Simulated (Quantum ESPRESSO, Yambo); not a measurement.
**A GW run on GaN (P6_3mc) in Yambo, with inputs changed**

Aim: change inputs of a GW run on GaN (P6_3mc) and see what moves.

Main program and level: Yambo 5.3.0; PBE and many-body steps on it, plane waves.

The database entry behind the starting cell has ideal inner coordinates that were not refined, so it need not match the best structure at ambient conditions.

### 1. The structure

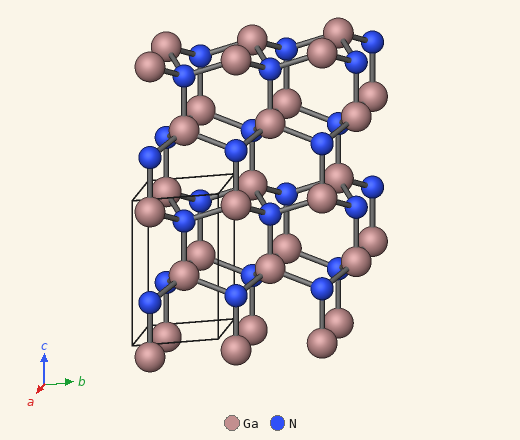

The cell as given, slightly off an axis (gallium pink, nitrogen blue). 2×3×2 cells are drawn. Some periodic images of atoms are drawn too.

Coordinates:

```
Ga N
1.0
     3.19000    0.00000    0.00000
    -1.59500    2.76262    0.00000
     0.00000    0.00000    5.18900
Ga N
2 2
Direct
  0.66667 0.33333 0.00000
  0.33333 0.66667 0.50000
  0.66667 0.33333 0.37500
  0.33333 0.66667 0.87500
```

The cell and positions come from the Crystallography Open Database and are kept as given unless a step says otherwise.

### 2. Base

This step: Yambo 5.3.0; G0W0 on PBE, plane waves, norm-conserving pseudopotentials.

G0W0 replaces the xc potential by the self-energy, built once from these orbitals. Only a window of levels is corrected, while the sums run over the empty bands that the input names.

The input, gw1.in:

```
HF_and_locXC
gw0
dyson
ppa
em1d
rim_cut
RandQpts= 1000000
RandGvec= 1 RL
EXXRLvcs= 104 Ry
VXCRLvcs= 416 Ry
Chimod= "HARTREE"
% BndsRnXp
 1 | 65 |
%
NGsBlkXp= 9 Ry
% LongDrXp
 1 | 1 | 1 |
%
% GbndRnge
 1 | 65 |
%
DysSolver= "n"
ExtendOut
PPAPntXp= 27.21138 eV
% QPkrange
 1 | 1 | 25 | 28 |
%
```

On the command line:

```
> OMP_NUM_THREADS=1 mpirun -n 4 yambo -F gw1.in -J gw1 -C gw1 > gw1.log
```

Log:

```text
 Yambo, version 5.3.0

 [02] CORE Variables Setup
 =========================

  [... cell, symmetries and grids as in the set-up ...]

  [02.05] Energies & Occupations
  ==============================

  [X] === General ===
  [X] Electronic Temperature                        :  0.000000  0.000000 [eV K]
  [X] Bosonic    Temperature                        :  0.000000  0.000000 [eV K]
  [X] Finite Temperature mode                       : no
  [X] El. density                                   :  0.11371E+25 [cm-3]
  [X] Fermi Level                                   :  11.67297 [eV]

  [X] === Gaps and Widths ===
  [X] Conduction Band Min                           :  1.924975 [eV]
  [X] Valence Band Max                              :  0.000000 [eV]
  [X] Filled Bands                                  :  26
  [X] Empty Bands                                   :   27   65
  [X] Direct Gap                                    :  1.924975 [eV]
  [X] Direct Gap localized at k                     :  1
  [X] Indirect Gap                                  :  1.924975 [eV]
  [X] Indirect Gap between kpts                     :  1  1
  [X] Last valence band width                       :  2.679447 [eV]
  [X] 1st conduction band width                     :  4.523306 [eV]

 [03] Transferred momenta grid and indexing
 ==========================================

 IBZ Q-points                                      :  24
 BZ  Q-points                                      :  144

 K/Q-points units:
 rlu = crystal or reduced units; cc = cartesian coordinates; iku = interal k-units

 Q [ 1]         [rlu]:  0.000000  0.000000  0.000000
 Q [ 2]         [rlu]:  0.000000  0.000000  0.250000
 Q [ 3]         [rlu]:  0.000000  0.000000 -0.500000
 Q [ 4]         [rlu]:  0.96489E-17  0.16667       0.0000
 Q [ 5]         [rlu]:  0.96489E-17  0.16667      0.25000
 Q [ 6]         [rlu]:  0.96489E-17  0.16667     -0.50000
 Q [ 7]         [rlu]:  0.19298E-16  0.33333       0.0000
 Q [ 8]         [rlu]:  0.19298E-16  0.33333      0.25000
 Q [ 9]         [rlu]:  0.19298E-16  0.33333     -0.50000
 Q [10]         [rlu]: -0.28947E-16 -0.50000       0.0000
     [... 12 further rows ...]
 Q [23]         [rlu]: -0.19298E-16 -0.33333      0.25000
 Q [24]         [rlu]: -0.166667 -0.333333  0.250000

 [04] Coloumb potential Random Integration (RIM)
 ===============================================

  [04.01] RIM initialization
  ==========================

  * Diagonal components only detected *

  8 x (sBL volume)        :  0.044655 [a.u.]
  sBZ random points       :  1000000
  Points outside the sBZ  :   7980387
  RL volume               :  0.803799 [a.u.]
  Integrated volume       :  0.805774 [a.u.]

  [04.02] RIM integrals
  =====================

  Gamma point sphere radius             :  0.064354 [a.u.]
  Points outside the sphere             :   800078
  [Int_sBZ(q=0) 1/q^2]*(Vol_sBZ)^(-1/3) =:  7.698568
                                 should be <:  7.795600

  Summary of Coulomb integrals for non-metallic bands |Q|[au] RIM/Bare

  Q [1] 0.100000E-4 0.987553 * Q [2] 0.160191 0.992610
  Q [4] 0.200590 1.086958 * Q [5] 0.256705 1.047852
  Q [22] 0.256705 1.046860 * Q [3] 0.320381 1.007831
  Q [13] 0.347431 1.031623 * Q [6] 0.377995 1.014504
  Q [14] 0.382583 1.024259 * Q [7] 0.401179 1.024162
  Q [23] 0.431979 1.019296 * Q [8] 0.431979 1.019695
[...]
Q [18] 0.619917 1.010099 * Q [11] 0.622725 1.010810
  Q [12] 0.681740 1.008845 * Q [19] 0.694863 1.009785
  Q [20] 0.713089 1.009131 * Q [21] 0.765166 1.007868

 [05] Dipoles
 ============

  [05.01] Setup: observables and procedures
  =========================================

  [WARNING] [x,Vnl] slows the Dipoles computation. To neglect it rename the ns.kb_pp file

 [06] Dynamic Dielectric Matrix (PPA)
 ====================================

 [WR./gw1//ndb.pp]---------------------------------------------------------------
  Brillouin Zone Q/K grids (IBZ/BZ)                :   24  144   24  144
  RL vectors                                       :   6779 [WF]
  Coulomb cutoff potential                         : none
  Electronic Temperature                           :  0.000000 [K]
  Bosonic    Temperature                           :  0.000000 [K]
  PPA    diel. fun.  energies                      : Perdew, Burke & Ernzerhof(X)+Perdew, Burke & Ernzerhof(C)
  wavefunctions                                    : Perdew, Burke & Ernzerhof(X)+Perdew, Burke & Ernzerhof(C)
  Global Gauge                                     : length
  X matrix size                                    :  147
  X band range                                     :    1   65
  X e/h energy range                               : -1.000000 -1.000000 [eV]
  X Time ordering                                  : R
  X Hxc Kernel                                     : HARTREE
  X Drude frequency                                :  0.000000  0.000000
  X poles                                          :  100.0000 [o/o]
  RL vectors in the sum                            :   6779
  [r,Vnl] included                                 : yes
  Field direction                                  :  0.577350E-5  0.577350E-5  0.577350E-5
  BZ energy Double Grid                            : no
  BZ energy DbGd points                            : 0
  BZ Q point size factor                           : -1.000000
  X Optical Averaged directions                    : none

 [07] Local Exchange-Correlation + Non-Local Fock
 ================================================

 [VXC] Plane waves :   44217
 [EXS] Plane waves :   5563

 QP @ state[ 1 ] K range:  1  1
 QP @ state[ 1 ] b range:  25  28

 [xc] Functional : Perdew, Burke & Ernzerhof(X)+Perdew, Burke & Ernzerhof(C)
 [xc] LIBXC used to calculate xc functional
  PP Number of Atomic Species                      :  2
  NLCC RL compoments                               :   44217
  PP Number of Atomic Species                      :  2
  NLCC RL compoments                               :   44217

 [xc] E_xc :  -48.23861 [Ha]
      E_xc :  -96.47721 [Ry]

  Local XC kind (lXC) : Perdew, Burke & Ernzerhof(X)+Perdew, Burke & Ernzerhof(C)
  Non-Local XC kind (nlXC) : Hartree-Fock

  Corrections @ K [1] :  [eV]
 <25|nlXC|25> = -22.46800 -0.18985E-16 <25|lXC|25> = -19.06684  0.000000
 <26|nlXC|26> = -22.46801 -0.11205E-16 <26|lXC|26> = -19.06684  0.37763E-15
 <27|nlXC|27> = -10.20405  0.29758E-17 <27|lXC|27> = -14.19554  0.000000
 <28|nlXC|28> = -9.051978  0.13477E-17 <28|lXC|28> = -13.97456 -0.56645E-15

 [08] Dyson equation: Newton solver
 ==================================

  [08.01] G0W0 (W PPA)
  ====================

  [  GW  ] Bands range     :    1   65
  [GW/PPA] G damping       :  0.100000 [eV]

  QP @ state[ 1 ] K range:  1  1
  QP @ state[ 1 ] b range:  25  28

   Sc/G bands                                       :    1   65
   Sc/G damping                                     :  0.100000 ev
   Sc bands terminator                              : no
   Sx RL components                                 :   5563

   QP @ state[ 1 ] K range                          :  1  1
   QP @ state[ 1 ] b range                          :  25  28
   GF energies kind                                 : Perdew, Burke & Ernzerhof(X)+Perdew, Burke & Ernzerhof(C)
   GF WF`s kind                                     : Perdew, Burke & Ernzerhof(X)+Perdew, Burke & Ernzerhof(C)
   Xs energies kind                                 : Perdew, Burke & Ernzerhof(X)+Perdew, Burke & Ernzerhof(C)
   Xs WF`s kind                                     : Perdew, Burke & Ernzerhof(X)+Perdew, Burke & Ernzerhof(C)

 [11] Game Over & Game summary
```

It took 5.4 min on 4 MPI ranks of Arm Neoverse V1, shared host; peak memory 3.9 GiB; 21 min of CPU time.

Numbers from this step:

```
G0W0 gap on the points computed              : 2.772 eV
starting gap on the mesh                     : 1.925 eV
k of the valence top                         : 0, 0, 0
k of the conduction bottom                   : 0, 0, 0
least direct G0W0 gap on the computed points : 2.772 eV
Z at the valence top                         : 0.7928
Z at the conduction bottom                   : 0.8196
```

The gap on the mesh goes from 1.92 eV to 2.77 eV, a correction of +0.85 eV.

### 3. Core charge in Vxc

The input, gw2.in:

```
HF_and_locXC
gw0
dyson
ppa
em1d
rim_cut
RandQpts= 1000000
RandGvec= 1 RL
EXXRLvcs= 104 Ry
VXCRLvcs= 416 Ry
Chimod= "HARTREE"
% BndsRnXp
 1 | 65 |
%
NGsBlkXp= 9 Ry
% LongDrXp
 1 | 1 | 1 |
%
% GbndRnge
 1 | 65 |
%
DysSolver= "n"
ExtendOut
PPAPntXp= 27.21138 eV
% QPkrange
 1 | 1 | 25 | 28 |
%
UseNLCC
```

On the command line:

```
> OMP_NUM_THREADS=1 mpirun -n 4 yambo -F gw2.in -J gw2,gw1_W -C gw2 > gw2.log
```

Log:

```text
 Yambo, version 5.3.0

 [02] CORE Variables Setup
 =========================

  [... cell, symmetries and grids as in the set-up ...]

  [02.05] Energies & Occupations
  ==============================

  [X] === General ===
  [X] Electronic Temperature                        :  0.000000  0.000000 [eV K]
  [X] Bosonic    Temperature                        :  0.000000  0.000000 [eV K]
  [X] Finite Temperature mode                       : no
  [X] El. density                                   :  0.11371E+25 [cm-3]
  [X] Fermi Level                                   :  11.67297 [eV]

  [X] === Gaps and Widths ===
  [X] Conduction Band Min                           :  1.924975 [eV]
  [X] Valence Band Max                              :  0.000000 [eV]
  [X] Filled Bands                                  :  26
  [X] Empty Bands                                   :   27   65
  [X] Direct Gap                                    :  1.924975 [eV]
  [X] Direct Gap localized at k                     :  1
  [X] Indirect Gap                                  :  1.924975 [eV]
  [X] Indirect Gap between kpts                     :  1  1
  [X] Last valence band width                       :  2.679447 [eV]
  [X] 1st conduction band width                     :  4.523306 [eV]

 [03] Transferred momenta grid and indexing
 ==========================================

 IBZ Q-points                                      :  24
 BZ  Q-points                                      :  144

 K/Q-points units:
 rlu = crystal or reduced units; cc = cartesian coordinates; iku = interal k-units

 Q [ 1]         [rlu]:  0.000000  0.000000  0.000000
 Q [ 2]         [rlu]:  0.000000  0.000000  0.250000
 Q [ 3]         [rlu]:  0.000000  0.000000 -0.500000
[...]
Q [ 8]         [rlu]:  0.19298E-16  0.33333      0.25000
 Q [ 9]         [rlu]:  0.19298E-16  0.33333     -0.50000
 Q [10]         [rlu]: -0.28947E-16 -0.50000       0.0000
     [... 12 further rows ...]
 Q [23]         [rlu]: -0.19298E-16 -0.33333      0.25000
 Q [24]         [rlu]: -0.166667 -0.333333  0.250000

 [04] Coloumb potential Random Integration (RIM)
 ===============================================

 Summary of Coulomb integrals for non-metallic bands |Q|[au] RIM/Bare

 Q [1] 0.100000E-4 0.987553 * Q [2] 0.160191 0.992610
 Q [4] 0.200590 1.086958 * Q [5] 0.256705 1.047852
 Q [22] 0.256705 1.046860 * Q [3] 0.320381 1.007831
[...]
Q [12] 0.681740 1.008845 * Q [19] 0.694863 1.009785
 Q [20] 0.713089 1.009131 * Q [21] 0.765166 1.007868

 [05] Dipoles
 ============

  [05.01] Setup: observables and procedures
  =========================================

 [06] Dynamic Dielectric Matrix (PPA)
 ====================================

   Sc/G bands                                       :    1   65
   Sc/G damping                                     :  0.100000 ev
   Sc bands terminator                              : no
   Sx RL components                                 :   5563

   QP @ state[ 1 ] K range                          :  1  1
   QP @ state[ 1 ] b range                          :  25  28
   GF energies kind                                 : Perdew, Burke & Ernzerhof(X)+Perdew, Burke & Ernzerhof(C)
   GF WF`s kind                                     : Perdew, Burke & Ernzerhof(X)+Perdew, Burke & Ernzerhof(C)
   Xs energies kind                                 : Perdew, Burke & Ernzerhof(X)+Perdew, Burke & Ernzerhof(C)
   Xs WF`s kind                                     : Perdew, Burke & Ernzerhof(X)+Perdew, Burke & Ernzerhof(C)

 [11] Game Over & Game summary
```

Elapsed: 24 s, on 4 MPI ranks; peak memory 3.8 GiB.

This step gave:

- G0W0 gap on the points computed: 2.740 eV
- starting gap on the mesh: 1.925 eV
- k of the valence top: 0, 0, 0
- k of the conduction bottom: 0, 0, 0
- least direct G0W0 gap on the computed points: 2.740 eV
- Z at the valence top: 0.7928
- Z at the conduction bottom: 0.8196

Against G0W0 in Yambo (6×6×4 mesh, 65 bands, screening to 122.5 eV, Godby-Needs plasmon pole), the gap moves by −0.032 eV.

### 4. Damping of G

gw3.in, as its differences from gw2.in of step 3:

```diff
@@ -27,2 +27,2 @@
 %
-UseNLCC
+GDamping= 1.0 eV
```

On the command line:

```
> OMP_NUM_THREADS=1 mpirun -n 4 yambo -F gw3.in -J gw3,gw1_W -C gw3 > gw3.log
```

Log:

```text
 Yambo, version 5.3.0

 [02] CORE Variables Setup
 =========================

  [... cell, symmetries and grids as in the set-up ...]

  [02.05] Energies & Occupations
  ==============================

  [X] === General ===
  [X] Electronic Temperature                        :  0.000000  0.000000 [eV K]
  [X] Bosonic    Temperature                        :  0.000000  0.000000 [eV K]
  [X] Finite Temperature mode                       : no
  [X] El. density                                   :  0.11371E+25 [cm-3]
[...]
Sx RL components                                 :   5563

   QP @ state[ 1 ] K range                          :  1  1
   QP @ state[ 1 ] b range                          :  25  28
   GF energies kind                                 : Perdew, Burke & Ernzerhof(X)+Perdew, Burke & Ernzerhof(C)
   GF WF`s kind                                     : Perdew, Burke & Ernzerhof(X)+Perdew, Burke & Ernzerhof(C)
   Xs energies kind                                 : Perdew, Burke & Ernzerhof(X)+Perdew, Burke & Ernzerhof(C)
   Xs WF`s kind                                     : Perdew, Burke & Ernzerhof(X)+Perdew, Burke & Ernzerhof(C)

 [11] Game Over & Game summary
```

Wall time 24 s (4 MPI ranks); peak memory 3.8 GiB.

Numbers from this step:

- G0W0 gap on the points computed: 2.778 eV
- starting gap on the mesh: 1.925 eV
- k of the valence top: 0, 0, 0
- k of the conduction bottom: 0, 0, 0
- least direct G0W0 gap on the computed points: 2.778 eV

Against G0W0 in Yambo (6×6×4 mesh, 65 bands, screening to 122.5 eV, Godby-Needs plasmon pole), the gap moves by +0.006 eV.

### 5. Fewer bands in the self-energy

The input, gw4.in:

```
HF_and_locXC
gw0
dyson
ppa
em1d
rim_cut
RandQpts= 1000000
RandGvec= 1 RL
EXXRLvcs= 104 Ry
VXCRLvcs= 416 Ry
Chimod= "HARTREE"
% BndsRnXp
 1 | 65 |
%
NGsBlkXp= 9 Ry
% LongDrXp
 1 | 1 | 1 |
%
% GbndRnge
 1 | 30 |
%
DysSolver= "n"
ExtendOut
PPAPntXp= 27.21138 eV
% QPkrange
 1 | 1 | 25 | 28 |
%
```

On the command line:

```
> OMP_NUM_THREADS=1 mpirun -n 4 yambo -F gw4.in -J gw4,gw1_W -C gw4 > gw4.log
```

Log:

```text
 Yambo, version 5.3.0

 [02] CORE Variables Setup
 =========================

  [... cell, symmetries and grids as in the set-up ...]

  [02.05] Energies & Occupations
  ==============================

  [X] === General ===
  [X] Electronic Temperature                        :  0.000000  0.000000 [eV K]
  [X] Bosonic    Temperature                        :  0.000000  0.000000 [eV K]
  [X] Finite Temperature mode                       : no
  [X] El. density                                   :  0.11371E+25 [cm-3]
  [X] Fermi Level                                   :  11.67297 [eV]

  [X] === Gaps and Widths ===
  [X] Conduction Band Min                           :  1.924975 [eV]
  [X] Valence Band Max                              :  0.000000 [eV]
  [X] Filled Bands                                  :  26
  [X] Empty Bands                                   :   27   65
  [X] Direct Gap                                    :  1.924975 [eV]
  [X] Direct Gap localized at k                     :  1
  [X] Indirect Gap                                  :  1.924975 [eV]
  [X] Indirect Gap between kpts                     :  1  1
  [X] Last valence band width                       :  2.679447 [eV]
  [X] 1st conduction band width                     :  4.523306 [eV]

 [03] Transferred momenta grid and indexing
 ==========================================

 IBZ Q-points                                      :  24
 BZ  Q-points                                      :  144

 K/Q-points units:
 rlu = crystal or reduced units; cc = cartesian coordinates; iku = interal k-units

 Q [ 1]         [rlu]:  0.000000  0.000000  0.000000
 Q [ 2]         [rlu]:  0.000000  0.000000  0.250000
 Q [ 3]         [rlu]:  0.000000  0.000000 -0.500000
[...]
Q [ 8]         [rlu]:  0.19298E-16  0.33333      0.25000
 Q [ 9]         [rlu]:  0.19298E-16  0.33333     -0.50000
 Q [10]         [rlu]: -0.28947E-16 -0.50000       0.0000
     [... 12 further rows ...]
 Q [23]         [rlu]: -0.19298E-16 -0.33333      0.25000
 Q [24]         [rlu]: -0.166667 -0.333333  0.250000

 [04] Coloumb potential Random Integration (RIM)
 ===============================================

 Summary of Coulomb integrals for non-metallic bands |Q|[au] RIM/Bare

 Q [1] 0.100000E-4 0.987553 * Q [2] 0.160191 0.992610
 Q [4] 0.200590 1.086958 * Q [5] 0.256705 1.047852
 Q [22] 0.256705 1.046860 * Q [3] 0.320381 1.007831
[...]
Q [12] 0.681740 1.008845 * Q [19] 0.694863 1.009785
 Q [20] 0.713089 1.009131 * Q [21] 0.765166 1.007868

 [05] Dipoles
 ============

  [05.01] Setup: observables and procedures
  =========================================

 [06] Dynamic Dielectric Matrix (PPA)
 ====================================

   Sc/G bands                                       :   1  30
   Sc/G damping                                     :  0.100000 ev
   Sc bands terminator                              : no
   Sx RL components                                 :   5563

   QP @ state[ 1 ] K range                          :  1  1
   QP @ state[ 1 ] b range                          :  25  28
   GF energies kind                                 : Perdew, Burke & Ernzerhof(X)+Perdew, Burke & Ernzerhof(C)
   GF WF`s kind                                     : Perdew, Burke & Ernzerhof(X)+Perdew, Burke & Ernzerhof(C)
   Xs energies kind                                 : Perdew, Burke & Ernzerhof(X)+Perdew, Burke & Ernzerhof(C)
   Xs WF`s kind                                     : Perdew, Burke & Ernzerhof(X)+Perdew, Burke & Ernzerhof(C)

 [11] Game Over & Game summary
```

Run time: 18 s. Hardware: 4 MPI ranks; peak memory 3.8 GiB; 73 s of CPU time.

Numbers from this step:

| Property | Result |
| --- | --- |
| G0W0 gap on the points computed | 2.739 eV |
| starting gap on the mesh | 1.925 eV |
| k of the valence top | 0, 0, 0 |
| k of the conduction bottom | 0, 0, 0 |
| least direct G0W0 gap on the computed points | 2.739 eV |
| Z at the valence top | 0.8123 |
| Z at the conduction bottom | 0.8407 |

(Continued in part 2 of 2.)

[Paths, hosts, dates, memory and timing lines, banners, echoed tables and standing remarks are left out of the program output.]

[Logs are printed without paths, hosts, clocks, repeated set-up lines and the standing remarks that a program may print on its own settings, such as how far it seeks lower states.]

[Runs of the session that timed out or met a known fault of the program may be left out.]

[Hosts, paths, dates, database ids (printed as entryN), source tags and the programs' standing remarks are cut or masked in the printed files.]

[This study's Quantum ESPRESSO runs used version 7.5.]
